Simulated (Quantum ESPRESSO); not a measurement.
Li4P: relaxation of cell and atoms (part 1 of 2)

The run: relaxation of cell and atoms of Li4P (5 atoms in the cell). Method and program: Kohn-Sham DFT of a periodic cell, LDA, SPMS 1.0 PBE, no spin polarisation (Quantum ESPRESSO 7.5).

The structure was made by swapping elements on the sites of another compound; it need not be a known phase.

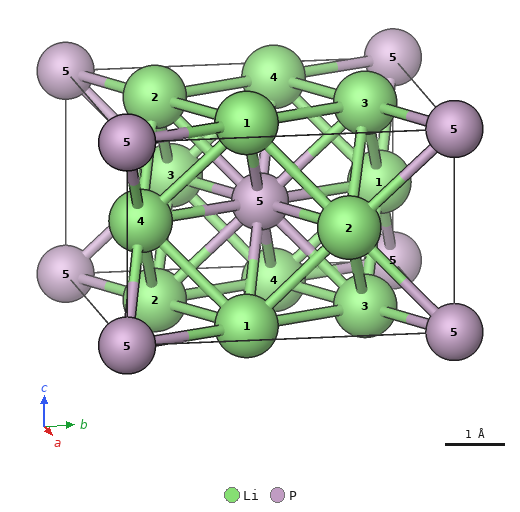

Fig. 1: The input geometry (ball-and-stick view of the cell 2 times as large as that of the calculation, set on its symmetry axes, seen slightly off an axis; atoms are numbered from 1 in the order of the input). An atom can appear more than once, as a periodic image. Near neighbours in the periodic cell (some may lie outside the picture): Li has 9 Li at 2.50 to 2.56 Å and 3 P at 2.54 Å; P has 12 Li at 2.54 Å.

Input file:
```
&CONTROL
  calculation = 'vc-relax'
  prefix = 'pwscf'
  outdir = './tmp'
  pseudo_dir = './pseudo'
  tprnfor = .true.
  tstress = .true.
  disk_io = 'low'
  nstep = 40
  forc_conv_thr = 0.0004
  etot_conv_thr = 1d-05
/
&SYSTEM
  ibrav = 0
  nat = 5
  ntyp = 2
  ecutwfc = 54
  nbnd = 15
  input_dft = 'pz'
  occupations = 'smearing'
  smearing = 'mv'
  degauss = 0.00734986
  tot_charge = -1
/
&ELECTRONS
  conv_thr = 1d-09
  electron_maxstep = 120
  mixing_beta = 0.5
  mixing_ndim = 16
/
&IONS
  ion_dynamics = 'bfgs'
/
&CELL
  cell_dynamics = 'bfgs'
  press = 0
  press_conv_thr = 0.3
/
ATOMIC_SPECIES
Li     6.9400 03_Li_3_1.6_1.6_pbe_v1.0.upf
P     30.9738 15_P_5_1.8_1.9_pbe_n_v1.0.upf
CELL_PARAMETERS angstrom
  -2.8416011200    2.8416011200    1.7757147100
   2.8416011200   -2.8416011200    1.7757147100
   2.8416011200    2.8416011200   -1.7757147100
ATOMIC_POSITIONS crystal
Li     0.5981912200    0.8028434700    0.4010346800
Li     0.8028434700    0.4018087800    0.2046522500
Li     0.1971565300    0.5981912200    0.7953477500
Li     0.4018087800    0.1971565300    0.5989653200
P      0.0000000000    0.0000000000    0.0000000000
K_POINTS automatic
6 6 6 0 0 0
```

Command:
```bash
OMP_NUM_THREADS=1 pw.x -in pw.in > pw.out
```

Log:
```
This program is part of the open-source Quantum ESPRESSO suite
     for quantum simulation of materials; please cite
         "P. Giannozzi et al., J. Phys.:Condens. Matter 21 395502 (2009);
         "P. Giannozzi et al., J. Phys.:Condens. Matter 29 465901 (2017);
         "P. Giannozzi et al., J. Chem. Phys. 152 154105 (2020);
          URL
     in publications or presentations arising from this work. More details at

     IMPORTANT: XC functional enforced from input :
     Exchange-correlation= PZ
                           (   1   1   0   0   0   0   0)
     Any further DFT definition will be discarded
     Please, verify this is what you really want

     Message from routine setup:
     using ibrav=0 with symmetry is DISCOURAGED, use correct ibrav instead

     G-vector sticks info
     --------------------
     sticks:   dense  smooth     PW     G-vecs:    dense   smooth      PW
     Sum         881     881    305                20811    20811    4173

     Using Slab Decomposition

     bravais-lattice index     =            0
     lattice parameter (alat)  =       8.3025  a.u.
     unit-cell volume          =     387.0401 (a.u.)^3
     number of atoms/cell      =            5
     number of atomic types    =            2
     number of electrons       =        18.00
     number of Kohn-Sham states=           15
     kinetic-energy cutoff     =      54.0000  Ry
     charge density cutoff     =     216.0000  Ry
     scf convergence threshold =      1.0E-09
     mixing beta               =       0.5000
     number of iterations used =           16  plain     mixing
     energy convergence thresh.=      1.0E-05
     force convergence thresh. =      4.0E-04
     press convergence thresh. =      3.0E-01
     Exchange-correlation= PZ
                           (   1   1   0   0   0   0   0)
     nstep                     =           40

     celldm(1)=   8.302450  celldm(2)=   0.000000  celldm(3)=   0.000000
     celldm(4)=   0.000000  celldm(5)=   0.000000  celldm(6)=   0.000000

     crystal axes: (cart. coord. in units of alat)
               a(1) = (  -0.646779   0.646779   0.404172 )
               a(2) = (   0.646779  -0.646779   0.404172 )
               a(3) = (   0.646779   0.646779  -0.404172 )

     reciprocal axes: (cart. coord. in units 2 pi/alat)
               b(1) = ( -0.000000  0.773062  1.237098 )
               b(2) = (  0.773062 -0.000000  1.237098 )
               b(3) = (  0.773062  0.773062  0.000000 )

     PseudoPot. # 1 for Li read from file:
     03_Li_3_1.6_1.6_pbe_v1.0.upf
     Pseudo is Norm-conserving, Zval =  3.0
     Generated using ONCVPSP code by D. R. Hamann
     Using radial grid of 1938 points,  4 beta functions with:
                l(1) =   0
                l(2) =   0
                l(3) =   1
                l(4) =   1

     PseudoPot. # 2 for P  read from file:
     15_P_5_1.8_1.9_pbe_n_v1.0.upf
     Pseudo is Norm-conserving + core correction, Zval =  5.0
     Generated using ONCVPSP code by D. R. Hamann
     Using radial grid of 1300 points,  6 beta functions with:
                l(1) =   0
                l(2) =   0
                l(3) =   1
                l(4) =   1
                l(5) =   2
                l(6) =   2

     atomic species   valence    mass     pseudopotential
     Li                3.00     6.94000     Li( 1.00)
     P                 5.00    30.97380     P ( 1.00)

      8 Sym. Ops., with inversion, found

   Cartesian axes

     site n.     atom                  positions (alat units)
         1        Li     tau(   1) = (   0.3917454   0.1270160   0.4041716  )
         2        Li     tau(   2) = (  -0.1270160   0.3917454   0.4041716  )
         3        Li     tau(   3) = (   0.7737947   0.2550333   0.0000000  )
         4        Li     tau(   4) = (   0.2550333   0.5197627  -0.0000000  )
         5        P      tau(   5) = (   0.0000000   0.0000000   0.0000000  )

     number of k points=    36  Marzari-Vanderbilt smearing, width (Ry)=  0.0073
                       cart. coord. in units 2pi/alat
        k(    1) = (   0.0000000   0.0000000   0.0000000), wk =   0.0092593
        k(    2) = (   0.1288437   0.1288437   0.0000000), wk =   0.0370370
        k(    3) = (   0.2576873   0.2576873   0.0000000), wk =   0.0370370
        k(    4) = (  -0.3865310  -0.3865310   0.0000000), wk =   0.0185185
        k(    5) = (   0.1288437  -0.0000000   0.2061831), wk =   0.0740741
        k(    6) = (   0.2576873   0.1288437   0.2061831), wk =   0.0740741
        k(    7) = (   0.3865310   0.2576873   0.2061831), wk =   0.0740741
        k(    8) = (   0.2576873  -0.0000000   0.4123661), wk =   0.0740741
        k(    9) = (   0.3865310   0.1288437   0.4123661), wk =   0.0740741
        k(   10) = (   0.5153746   0.2576873   0.4123661), wk =   0.0740741
        k(   11) = (   0.1288437  -0.1288437   0.4123661), wk =   0.0740741
        k(   12) = (  -0.3865310   0.0000000  -0.6185492), wk =   0.0370370
        k(   13) = (  -0.2576873   0.1288437  -0.6185492), wk =   0.0740741
        k(   14) = (   0.2576873   0.2576873   0.4123661), wk =   0.0740741
        k(   15) = (   0.3865310   0.3865310   0.4123661), wk =   0.0370370
        k(   16) = (   0.0000000   0.0000000   0.4123661), wk =   0.0185185
        k(   17) = (   0.3865310   0.2576873   0.6185492), wk =   0.0740741
        k(   18) = (  -0.0000000  -0.1288437   0.6185492), wk =   0.0740741
        k(   19) = (  -0.7730620  -0.2576873  -0.4123661), wk =   0.0740741
        k(   20) = (  -0.6442183  -0.1288437  -0.4123661), wk =   0.0740741
        k(   21) = (  -0.0000000   0.3865310  -0.2061831), wk =   0.0740741
        k(   22) = (  -0.6442183  -0.2576873  -0.2061831), wk =   0.0740741
        k(   23) = (   0.0000000   0.2576873   0.0000000), wk =   0.0370370
        k(   24) = (   0.1288437   0.3865310   0.0000000), wk =   0.0370370
        k(   25) = (  -0.5153746  -0.2576873   0.0000000), wk =   0.0370370
        k(   26) = (  -0.0000000  -0.0000000   0.8247322), wk =   0.0185185
        k(   27) = (  -0.7730620  -0.1288437  -0.2061831), wk =   0.0740741
        k(   28) = (  -0.0000000   0.5153746  -0.0000000), wk =   0.0370370
        k(   29) = (  -0.6442183  -0.1288437  -0.0000000), wk =   0.0370370
        k(   30) = (  -0.7730620  -0.7730620  -1.2370984), wk =   0.0092593
        k(   31) = (   0.1288437   0.2576873  -0.2061831), wk =   0.0740741
        k(   32) = (   0.2576873   0.3865310  -0.2061831), wk =   0.0740741
        k(   33) = (   0.1288437   0.3865310  -0.4123661), wk =   0.0740741
        k(   34) = (   0.1288437  -0.2576873   0.6185492), wk =   0.0740741
        k(   35) = (  -0.2576873  -0.6442183   0.2061831), wk =   0.0740741
        k(   36) = (   0.3865310   0.1288437  -0.0000000), wk =   0.0370370

     Dense  grid:    20811 G-vectors     FFT dimensions: (  40,  40,  40)

     Initial potential from superposition of free atoms

     starting charge      16.9816, renormalised to      18.0000
     Starting wfcs are   12 randomized atomic wfcs +    3 random wfcs

     Self-consistent Calculation

     iteration #  1     ecut=    54.00 Ry     beta= 0.50
     Davidson diagonalization with overlap
     ethr =  1.00E-02,  avg # of iterations =  6.8

     Threshold (ethr) on eigenvalues was too large:
     Diagonalizing with lowered threshold

     Davidson diagonalization with overlap
     ethr =  6.90E-04,  avg # of iterations =  1.1

     total energy              =     -69.49929202 Ry
     estimated scf accuracy    <       0.12377925 Ry

     iteration #  2     ecut=    54.00 Ry     beta= 0.50
     Davidson diagonalization with overlap
     ethr =  6.88E-04,  avg # of iterations =  1.2

     total energy              =     -69.48853422 Ry
     estimated scf accuracy    <       0.02087375 Ry

     iteration #  3     ecut=    54.00 Ry     beta= 0.50
     Davidson diagonalization with overlap
     ethr =  1.16E-04,  avg # of iterations =  3.6

     total energy              =     -69.49050569 Ry
     estimated scf accuracy    <       0.00017249 Ry

     iteration #  4     ecut=    54.00 Ry     beta= 0.50
     Davidson diagonalization with overlap
     ethr =  9.58E-07,  avg # of iterations =  6.1

     total energy              =     -69.49052950 Ry
     estimated scf accuracy    <       0.00001132 Ry

     iteration #  5     ecut=    54.00 Ry     beta= 0.50
     Davidson diagonalization with overlap
     ethr =  6.29E-08,  avg # of iterations =  1.4

     total energy              =     -69.49052987 Ry
     estimated scf accuracy    <       0.00000126 Ry

     iteration #  6     ecut=    54.00 Ry     beta= 0.50
     Davidson diagonalization with overlap
     ethr =  7.00E-09,  avg # of iterations =  1.5

     total energy              =     -69.49052993 Ry
     estimated scf accuracy    <       0.00000001 Ry

     iteration #  7     ecut=    54.00 Ry     beta= 0.50
     Davidson diagonalization with overlap
     ethr =  7.65E-11,  avg # of iterations =  3.3

     End of self-consistent calculation

          k = 0.0000 0.0000 0.0000 (  2591 PWs)   bands (ev):

   -39.9818 -39.8224 -39.8224 -39.8201  -5.6788   2.7028   2.7028   4.5701
     5.1511   5.6918   9.5928  10.1968  10.1968  11.3522  11.6673

          k = 0.1288 0.1288 0.0000 (  2588 PWs)   bands (ev):

   -39.9736 -39.8392 -39.8211 -39.8125  -5.6283   1.7876   2.7465   4.9678
     5.0879   6.6231   9.3006   9.4032  10.1150  10.8008  10.8341

          k = 0.2577 0.2577 0.0000 (  2592 PWs)   bands (ev):

   -39.9527 -39.8648 -39.8178 -39.8111  -5.5200   0.7604   2.8416   4.6629
     5.6622   7.4944   8.5915   8.6906   9.9928  10.8757  12.4851

          k =-0.3865-0.3865 0.0000 (  2610 PWs)   bands (ev):

   -39.9366 -39.8822 -39.8139 -39.8136  -5.4615   0.3742   2.8936   4.5320
     6.3006   6.7311   8.3419   8.4462  10.9015  11.7962  14.1080

          k = 0.1288-0.0000 0.2062 (  2598 PWs)   bands (ev):

   -39.9666 -39.8336 -39.8266 -39.8183  -5.4802   2.3932   2.4887   3.6132
     5.2286   6.0823   8.5780   8.8085  10.0731  11.3727  12.1734

          k = 0.2577 0.1288 0.2062 (  2590 PWs)   bands (ev):

   -39.9521 -39.8518 -39.8236 -39.8174  -5.3925   1.3470   2.5253   3.4178
     5.6703   7.2830   7.8221   9.3551  10.3964  11.6080  11.7714

          k = 0.3865 0.2577 0.2062 (  2589 PWs)   bands (ev):

   -39.9310 -39.8741 -39.8212 -39.8185  -5.2974   0.6460   2.6251   3.1946
     5.8595   7.1518   8.3365   9.6721  10.9790  12.0751  12.9519

          k = 0.2577-0.0000 0.4124 (  2609 PWs)   bands (ev):

   -39.9278 -39.8479 -39.8388 -39.8275  -4.9900   1.3533   2.0577   2.4321
     5.4063   6.6777   7.4292   9.3034   9.4876  12.4400  14.0690

          k = 0.3865 0.1288 0.4124 (  2592 PWs)   bands (ev):

   -39.9119 -39.8615 -39.8403 -39.8281  -4.9083   1.1619   1.4262   2.5180
     5.2060   7.3644   7.9318   9.9377  10.2759  11.9874  13.3366

          k = 0.5154 0.2577 0.4124 (  2598 PWs)   bands (ev):

   -39.8992 -39.8713 -39.8456 -39.8258  -4.8653   1.0494   1.2673   2.3566
     5.4803   7.0635   8.7917  10.2739  10.6137  11.4175  12.5842

          k = 0.1288-0.1288 0.4124 (  2598 PWs)   bands (ev):

   -39.9338 -39.8445 -39.8368 -39.8269  -5.0288   1.5240   2.1669   2.5966
     5.6586   5.9087   7.8583   8.4853   9.1878  12.7007  13.6353

          k =-0.3865 0.0000-0.6185 (  2600 PWs)   bands (ev):

   -39.8881 -39.8739 -39.8457 -39.8327  -4.6674   0.4872   1.8963   2.3806
     4.9219   6.6526   7.9340   9.1857  11.7543  11.7930  12.7073

          k =-0.2577 0.1288-0.6185 (  2602 PWs)   bands (ev):

   -39.8904 -39.8684 -39.8510 -39.8307  -4.6678   0.5542   1.8364   2.2344
     5.1954   6.8911   7.6706   9.1543  10.8850  12.1387  12.4837

          k = 0.2577 0.2577 0.4124 (  2594 PWs)   bands (ev):

   -39.9179 -39.8604 -39.8416 -39.8220  -4.9459   1.1682   1.5836   2.5289
     6.0207   6.9601   7.8631   9.0883   9.9974  11.6121  12.9401

          k = 0.3865 0.3865 0.4124 (  2584 PWs)   bands (ev):

   -39.9048 -39.8732 -39.8435 -39.8203  -4.9021   0.9839   1.3811   2.4732
     6.2065   7.5087   8.2426   9.1653  10.0248  11.3343  12.1686

          k = 0.0000 0.0000 0.4124 (  2600 PWs)   bands (ev):

   -39.9399 -39.8347 -39.8337 -39.8337  -5.0680   1.7483   2.5675   2.5675
     5.4575   5.5070   7.8974   7.8974   8.8954  13.4567  15.1642

          k = 0.3865 0.2577 0.6185 (  2600 PWs)   bands (ev):

   -39.8806 -39.8739 -39.8613 -39.8248  -4.6609   0.5969   1.7474   1.8491
     6.3424   7.0689   7.9457   9.6357   9.9519  10.8427  11.5442

          k =-0.0000-0.1288 0.6185 (  2593 PWs)   bands (ev):

   -39.8971 -39.8580 -39.8457 -39.8396  -4.6754   0.6488   2.0340   2.1639
     4.9074   6.4181   8.0947   8.6147   9.7941  13.8051  14.8022

          k =-0.7731-0.2577-0.4124 (  2591 PWs)   bands (ev):

   -39.8972 -39.8585 -39.8502 -39.8359  -4.8297   1.0153   1.5998   1.8878
     4.8794   7.1253   8.4374  10.7482  12.0949  12.2898  13.1212

          k =-0.6442-0.1288-0.4124 (  2600 PWs)   bands (ev):

   -39.8837 -39.8661 -39.8513 -39.8408  -4.7884   1.0506   1.3573   1.8662
     4.5324   7.4147   9.2866   9.9821  11.8320  12.9453  13.4518

          k =-0.0000 0.3865-0.2062 (  2585 PWs)   bands (ev):

   -39.9382 -39.8533 -39.8357 -39.8175  -5.3029   1.4307   1.6369   3.1146
     5.4854   7.8324   8.5643   9.7233  11.0771  11.5589  12.9892

          k =-0.6442-0.2577-0.2062 (  2597 PWs)   bands (ev):

   -39.9174 -39.8688 -39.8376 -39.8210  -5.2057   0.8474   1.7586   2.8781
     4.7929   8.3438   9.5559  10.7346  11.5519  11.8034  13.2974

          k = 0.0000 0.2577 0.0000 (  2599 PWs)   bands (ev):

   -39.9656 -39.8433 -39.8276 -39.8100  -5.5769   1.7824   1.9822   4.7572
     5.6634   7.1061   9.0568   9.3887   9.6570  10.6849  12.0678

          k = 0.1288 0.3865 0.0000 (  2585 PWs)   bands (ev):

   -39.9450 -39.8624 -39.8290 -39.8097  -5.4667   0.8643   2.1044   4.4172
     5.3279   8.5227   9.0403   9.3222   9.6173  11.5808  12.0860

          k =-0.5154-0.2577 0.0000 (  2598 PWs)   bands (ev):

   -39.9287 -39.8800 -39.8249 -39.8126  -5.4071   0.4789   2.2238   4.2740
     5.1854   8.1083   8.8975   9.1248  11.4721  12.2538  14.1656

          k =-0.0000-0.0000 0.8247 (  2600 PWs)   bands (ev):

   -39.8660 -39.8587 -39.8586 -39.8586  -4.7483   1.1046   1.4970   1.4970
     4.0957   8.2086   9.4705   9.4705  11.0439  14.4024  14.9137

          k =-0.7731-0.1288-0.2062 (  2590 PWs)   bands (ev):

   -39.8950 -39.8665 -39.8554 -39.8277  -5.1063   1.0809   1.1322   2.6576
     3.9105   9.5697  10.7220  10.8450  11.9060  13.1616  13.5903

          k =-0.0000 0.5154-0.0000 (  2584 PWs)   bands (ev):

   -39.9247 -39.8638 -39.8436 -39.8140  -5.3521   1.0532   1.1918   4.0361
     4.4727   8.9383  10.2482  10.4494  10.6857  12.1135  13.6071

          k =-0.6442-0.1288-0.0000 (  2574 PWs)   bands (ev):

   -39.9073 -39.8749 -39.8472 -39.8166  -5.2904   0.7407   1.2913   3.8792
     4.0022   8.9707  10.6686  10.7138  12.3645  13.8269  13.9884

          k =-0.7731-0.7731-1.2371 (  2600 PWs)   bands (ev):

   -39.8827 -39.8720 -39.8720 -39.8194  -5.2274   0.9171   0.9171   3.4960
     3.7181   9.0151  11.7834  12.7193  12.7193  13.7752  13.7753

          k = 0.1288 0.2577-0.2062 (  2590 PWs)   bands (ev):

   -39.9522 -39.8503 -39.8278 -39.8146  -5.3926   1.3613   2.5304   3.3578
     5.6807   7.3788   7.9746   9.0944  10.5143  11.1234  12.2572

          k = 0.2577 0.3865-0.2062 (  2589 PWs)   bands (ev):

   -39.9312 -39.8733 -39.8250 -39.8153  -5.2974   0.6519   2.6572   3.1262
     5.8342   7.3255   8.4292   9.3992  11.1353  11.5553  13.4789

          k = 0.1288 0.3865-0.4124 (  2592 PWs)   bands (ev):

   -39.9124 -39.8561 -39.8481 -39.8253  -4.9084   1.0851   1.7331   2.1477
     5.9162   6.6944   7.5965  10.2989  10.8229  12.0849  12.5793

          k = 0.1288-0.2577 0.6185 (  2602 PWs)   bands (ev):

   -39.8904 -39.8684 -39.8510 -39.8308  -4.6678   0.5499   1.9574   2.0923
     5.4537   6.2819   8.2000   9.4589   9.9938  12.3382  13.1495

          k =-0.2577-0.6442 0.2062 (  2597 PWs)   bands (ev):

   -39.9171 -39.8704 -39.8341 -39.8231  -5.2056   0.8364   1.7595   2.9127
     4.7801   8.1582   9.8009  10.7426  11.0726  12.7876  12.9668

          k = 0.3865 0.1288-0.0000 (  2585 PWs)   bands (ev):

   -39.9449 -39.8640 -39.8253 -39.8120  -5.4665   0.8574   2.0949   4.4173
     5.5991   7.5246   9.1407   9.3201  10.2385  12.1011  12.4032

     the Fermi energy is     6.0778 ev

!    total energy              =     -69.49052994 Ry
     estimated scf accuracy    <          8.8E-10 Ry
     smearing contrib. (-TS)   =       0.00009671 Ry
     internal energy E=F+TS    =     -69.49062665 Ry

     The total energy is F=E-TS. E is the sum of the following terms:
     one-electron contribution =     -23.22178836 Ry
     hartree contribution      =      11.25343542 Ry
     xc contribution           =     -17.30522095 Ry
     ewald contribution        =     -40.21705276 Ry

     convergence has been achieved in   7 iterations

     Forces acting on atoms (cartesian axes, Ry/au):
```

Cost: the LDA cell relaxation behind this (5 atoms in its input) needed 4.5 min on one thread of AMD EPYC 7R13 (Zen 3). The host was shared with other jobs, which can slow a run.
